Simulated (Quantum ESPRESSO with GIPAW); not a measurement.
# CaF₂: how strain moves the NMR lines

CaF₂ in the orthorhombic space group Pmc2₁. GIPAW with PBEsol, as programmed for Quantum ESPRESSO, gave the shielding tensors, with the atoms relaxed in each cell. The cell was strained equally along all axes, from −2.0 to 2.0 %. Lines are parabolas through the points.

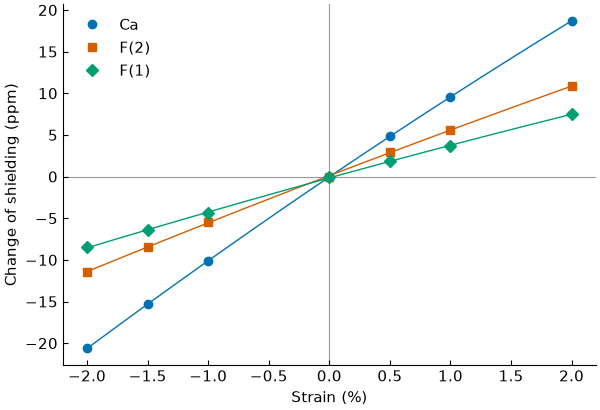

Ca moves most, by 9.8 ppm for 1 % of strain near zero. Its mean bond grows from 2.314 to 2.402 Å over the series, so a bond longer by 0.01 Å goes with 4.45 ppm of shielding. More shielding means a lower shift, so its line moves to the right in the spectrum as the crystal is stretched. Zero strain is the given cell, which needn't be this functional's own rest cell. CaF₂ normally takes another structure (Fm3̄m).

Unless a measurement is named, the values are calculated.

Wall times in the study that this comes from, which may hold more runs than are used here (PBEsol, CaF2, 6 atoms, k-mesh 5×5×3, cutoff 55 Ry), all on 4 MPI ranks of Arm Neoverse V2, shared host:

| program | run | runs | wall time |
| --- | --- | --- | --- |
| Quantum ESPRESSO's pw.x | SCF | 7 | 24 to 30 s each |
| Quantum ESPRESSO's gipaw.x | NMR shieldings | 7 | 2.8 to 3.7 min each |

Each time is that of one step. Some steps read the files of earlier runs, which need not all be listed here.

[This study's Quantum ESPRESSO runs used a patched development version (8.0dev).]
